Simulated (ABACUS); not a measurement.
**Band-structure run of NiI₂ (part 1 of 2)**

- system: NiI₂ (R-3m, 3 atoms in the cell)
- method: Kohn-Sham DFT of a periodic cell, PBEsol, GBRV ultrasoft 1.5 PBEsol, spin-polarised (ABACUS 3.10.1)

The structure derives from an entry of the Crystallography Open Database. It belongs to a series of runs on one base structure; here: bands on the converged density.

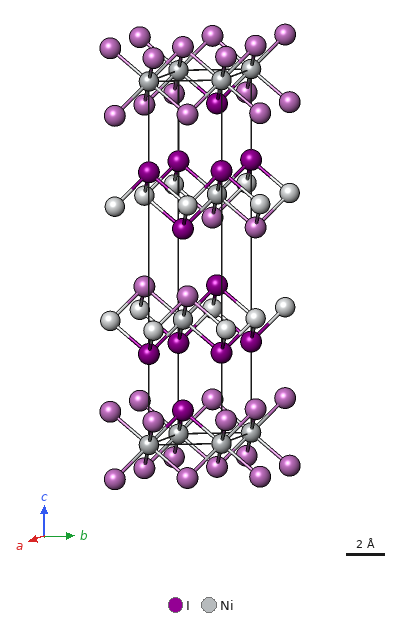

*The structure (ball-and-stick view of the cell 3 times as large as that of the calculation, set on its symmetry axes, seen slightly off an axis; neighbours outside the cell are drawn fainter).*

Near neighbours in the crystal (not all of them lie inside the picture): I has 3 Ni at 2.78 Å; Ni has 6 I at 2.78 Å.

## Input file
```
INPUT_PARAMETERS
suffix              NiI2
calculation         nscf
basis_type          pw
pseudo_dir          ./
symmetry            -1
dft_functional      pbesol
ecutwfc             40.0
pseudo_rcut         10
nspin               2
nbands              27
ks_solver           dav
smearing_method     fd
smearing_sigma      0.00367493
scf_thr             1e-08
scf_nmax            100
mixing_type         broyden
mixing_beta         0.4
ecutrho             320.0
init_chg            file
pw_diag_thr         1e-07
out_band            1
kpar                4
```

## File STRU
```
ATOMIC_SPECIES
I 126.9045 i_pbesol_v1.uspp.F.UPF
Ni 58.6934 ni_pbesol_v1.4.uspp.F.UPF

LATTICE_CONSTANT
1.8897261246

LATTICE_VECTORS
1.9460000000 1.1235236238 6.5446666667
-1.9460000000 1.1235236238 6.5446666667
0.0000000000 -2.2470472477 6.5446666667

ATOMIC_POSITIONS
Cartesian

I
0.0
2
0.0000000000 -0.0000000001 14.7255000001 1 1 1 mag 0
0.0000000000 0.0000000000 4.9085000000 1 1 1 mag 0

Ni
0.0
1
0.0000000000 0.0000000000 0.0000000000 1 1 1 mag 1
```

## File KPT
```
K_POINTS
13
Line
0.00000000 0.00000000 0.00000000 10 // G
0.50000000 0.00000000 0.00000000 10 // L
0.50000000 0.18631375 -0.18631375 1 // B1
0.81368625 0.50000000 0.18631375 10 // B
0.50000000 0.50000000 0.50000000 10 // Z
0.00000000 0.00000000 0.00000000 10 // G
0.34315688 0.00000000 -0.34315688 1 // X
0.65684312 0.34315688 0.00000000 10 // Q
0.50000000 0.50000000 0.00000000 10 // F
0.65684312 0.65684312 0.18631375 10 // P1
0.50000000 0.50000000 0.50000000 1 // Z
0.50000000 0.00000000 0.00000000 10 // L
0.81368625 0.34315688 0.34315688 1 // P
```

Machine: 4 threads of AMD EPYC (Zen 4), 16 GiB of memory available, shared host.

Run as:
```bash
OMP_NUM_THREADS=1 mpirun -np 4 abacus > log
```

## The program's output
```
ABACUS v3.10.1

               Atomic-orbital Based Ab-initio Computation at UStc

 ------------------------------------------------------------------------------------

 READING GENERAL INFORMATION
                           global_out_dir = OUT.NiI2/
                           global_in_card = INPUT
                               pseudo_dir = ./
                              orbital_dir =
                                    DSIZE = 4
                                    GSIZE = 1

 READING UNITCELL INFORMATION
                                    ntype = 2
                  lattice constant (Bohr) = 1.88973
              lattice constant (Angstrom) = 1

 READING ATOM TYPE 1
                               atom label = I
                      L=0, number of zeta = 1
                      L=1, number of zeta = 1
                      L=2, number of zeta = 1
             number of atom for this type = 2
               magnetization of element 1 = 0

 READING ATOM TYPE 2
                               atom label = Ni
                      L=0, number of zeta = 1
                      L=1, number of zeta = 1
                      L=2, number of zeta = 1
             number of atom for this type = 1
               magnetization of element 2 = 1

                        TOTAL ATOM NUMBER = 3
CARTESIAN COORDINATES ( UNIT =       1.889726124600 Bohr ).
    atom                   x                   y                   z     mag                  vx                  vy                  vz
tauc_I1            0.0000000000       -0.0000000001       14.7255000001  0.0000        0.0000000000        0.0000000000        0.0000000000
tauc_I2            0.0000000000       -0.0000000000        4.9085000000  0.0000        0.0000000000        0.0000000000        0.0000000000
tauc_Ni1            0.0000000000        0.0000000000        0.0000000000  1.0000        0.0000000000        0.0000000000        0.0000000000

                          Volume (Bohr^3) = 579.376
                             Volume (A^3) = 85.8545

 Lattice vectors: (Cartesian coordinate: in unit of a_0)
               +1.946            +1.12352            +6.54467
               -1.946            +1.12352            +6.54467
                   +0            -2.24705            +6.54467
 Reciprocal vectors: (Cartesian coordinate: in unit of 2 pi/a_0)
            +0.256937           +0.148343          +0.0509321
            -0.256937           +0.148343          +0.0509321
                   +0           -0.296686          +0.0509321
 The esolver type has been set to : ksdft_pw

                PAO radial cut off (Bohr) = 10

 Read in pseudopotential file is i_pbesol_v1.uspp.F.UPF
                     pseudopotential type = US
          exchange-correlation functional = PBEsol
                 nonlocal core correction = 1
                        valence electrons = 7
                                     lmax = 2
                           number of zeta = 2
                     number of projectors = 6
                           L of projector = 0
                           L of projector = 0
                           L of projector = 1
                           L of projector = 1
                           L of projector = 2
                           L of projector = 2
 XC functional updated to : pbesol
          exchange-correlation functional = PBESOL
                PAO radial cut off (Bohr) = 10

 Read in pseudopotential file is ni_pbesol_v1.4.uspp.F.UPF
                     pseudopotential type = US
          exchange-correlation functional = PBEsol
                 nonlocal core correction = 1
                        valence electrons = 18
                                     lmax = 2
                           number of zeta = 5
                     number of projectors = 6
                           L of projector = 0
                           L of projector = 0
                           L of projector = 1
                           L of projector = 1
                           L of projector = 2
                           L of projector = 2
 XC functional updated to : pbesol
          exchange-correlation functional = PBESOL
     initial pseudo atomic orbital number = 21
 The readin total magnetization is 1

 SETUP THE ELECTRONS NUMBER
             electron number of element I = 7
       total electron number of element I = 14
            electron number of element Ni = 18
      total electron number of element Ni = 18
            AUTOSET number of electrons:  = 32
                           occupied bands = 16
                                   NBANDS = 27
                                   NLOCAL = 27

%%%%%%%%%%%%%%%%%%%%%%%%%%%%%%%%%%%%%%%%%%%%%%%%%%%%%%%%%%%%%%%%%%%%%%%%%%%%%%%%%%%%%%%%%%%%%%%%%%%%%%%%%%
 Warning: the number of valence electrons in pseudopotential > 10 for Ni: [Ar] 3d8 4s2
 Pseudopotentials with additional electrons can yield (more) accurate outcomes, but may be less efficient.
 If you're confident that your chosen pseudopotential is appropriate, you can safely ignore this warning.
%%%%%%%%%%%%%%%%%%%%%%%%%%%%%%%%%%%%%%%%%%%%%%%%%%%%%%%%%%%%%%%%%%%%%%%%%%%%%%%%%%%%%%%%%%%%%%%%%%%%%%%%%%

 SETUP THE PLANE WAVE BASIS
 energy cutoff for charge/potential (unit:Ry) = 160
            fft grid for charge/potential = [ 54, 54, 54 ]
                        fft grid division = [ 1, 1, 1 ]
        big fft grid for charge/potential = [ 75, 75, 75 ]
                                     nbxx = 421875
                                     nrxx = 157464

 SETUP PLANE WAVES FOR CHARGE/POTENTIAL
                    number of plane waves = 19843
                         number of sticks = 1177

 PARALLEL PW FOR CHARGE/POTENTIAL
     PROC   COLUMNS(POT)             PW
        1           1177          19843
 --------------- sum -------------------
        1           1177          19843
                            number of |g| = 1572
                                  max |g| = 14.4686
                                  min |g| = 0

 energy cutoff for dense charge/potential (unit:Ry) = 320
      fft grid for dense charge/potential = [ 75, 75, 75 ]
                                     nrxx = 421875

 SETUP PLANE WAVES FOR dense CHARGE/POTENTIAL
                    number of plane waves = 55961
                         number of sticks = 2351

 PARALLEL PW FOR dense CHARGE/POTENTIAL
     PROC   COLUMNS(POT)             PW
        1           2351          55961
 --------------- sum -------------------
        1           2351          55961
                            number of |g| = 4045
                                  max |g| = 28.9404
                                  min |g| = 0

----------- Double Check Mixing Parameters Begin ------------
mixing_type: broyden
mixing_beta: 0.4
mixing_gg0: 1
mixing_gg0_min: 0.1
mixing_beta_mag: 1.6
mixing_gg0_mag: 0
mixing_ndim: 8
----------- Double Check Mixing Parameters End ------------

 SETUP K-POINTS
                                    nspin = 2
                                   nkstot = 94
K-POINTS DIRECT COORDINATES
 KPOINTS    DIRECT_X    DIRECT_Y    DIRECT_Z  WEIGHT
       1  0.00000000  0.00000000  0.00000000  1.0000
       2  0.05000000  0.00000000  0.00000000  1.0000
       3  0.10000000  0.00000000  0.00000000  1.0000
       4  0.15000000  0.00000000  0.00000000  1.0000
       5  0.20000000  0.00000000  0.00000000  1.0000
       6  0.25000000  0.00000000  0.00000000  1.0000
       7  0.30000000  0.00000000  0.00000000  1.0000
       8  0.35000000  0.00000000  0.00000000  1.0000
       9  0.40000000  0.00000000  0.00000000  1.0000
      10  0.45000000  0.00000000  0.00000000  1.0000
      11  0.50000000  0.00000000  0.00000000  1.0000
      12  0.50000000  0.01863137 -0.01863137  1.0000
      13  0.50000000  0.03726275 -0.03726275  1.0000
      14  0.50000000  0.05589412 -0.05589412  1.0000
      15  0.50000000  0.07452550 -0.07452550  1.0000
      16  0.50000000  0.09315688 -0.09315688  1.0000
      17  0.50000000  0.11178825 -0.11178825  1.0000
      18  0.50000000  0.13041962 -0.13041962  1.0000
      19  0.50000000  0.14905100 -0.14905100  1.0000
      20  0.50000000  0.16768237 -0.16768237  1.0000
      21  0.50000000  0.18631375 -0.18631375  1.0000
      22  0.81368625  0.50000000  0.18631375  1.0000
      23  0.78231763  0.50000000  0.21768237  1.0000
      24  0.75094900  0.50000000  0.24905100  1.0000
      25  0.71958038  0.50000000  0.28041963  1.0000
      26  0.68821175  0.50000000  0.31178825  1.0000
      27  0.65684312  0.50000000  0.34315687  1.0000
      28  0.62547450  0.50000000  0.37452550  1.0000
      29  0.59410588  0.50000000  0.40589412  1.0000
      30  0.56273725  0.50000000  0.43726275  1.0000
[... 64 further k points ...]

           k-point number in this process = 24
       minimum distributed K point number = 23
                             nks(nspin=2) = 48
                          nkstot(nspin=2) = 188

[... K-POINTS CARTESIAN COORDINATES: 48 rows ...]

[... K-POINTS DIRECT COORDINATES: 48 rows ...]

 SETUP PLANE WAVES FOR WAVE FUNCTIONS
     energy cutoff for wavefunc (unit:Ry) = 40
              fft grid for wave functions = [ 54, 54, 54 ]
                    number of plane waves = 3255
                         number of sticks = 359

 PARALLEL PW FOR WAVE FUNCTIONS
     PROC   COLUMNS(POT)             PW
        1            359           3255
 --------------- sum -------------------
        1            359           3255

 SETUP NONLOCAL PSEUDOPOTENTIALS IN PLANE WAVE BASIS
 I non-local projectors:
 projector 1 L=0
 projector 2 L=0
 projector 3 L=1
 projector 4 L=1
 projector 5 L=2
 projector 6 L=2
 Ni non-local projectors:
 projector 1 L=0
 projector 2 L=0
 projector 3 L=1
 projector 4 L=1
 projector 5 L=2
 projector 6 L=2
      TOTAL NUMBER OF NONLOCAL PROJECTORS = 54

 Init Non-Local PseudoPotential table :
 Init Non-Local-Pseudopotential done.

                                     npwx = 2485

 Make real space PAO into reciprocal space.
       max mesh points in Pseudopotential = 771
     dq(describe PAO in reciprocal space) = 0.01
                                    max q = 763

 number of pseudo atomic orbitals for I is 2
WARNING: norm of atomic wavefunction # 2 of atomic type I is 0.99999, renormalized
```
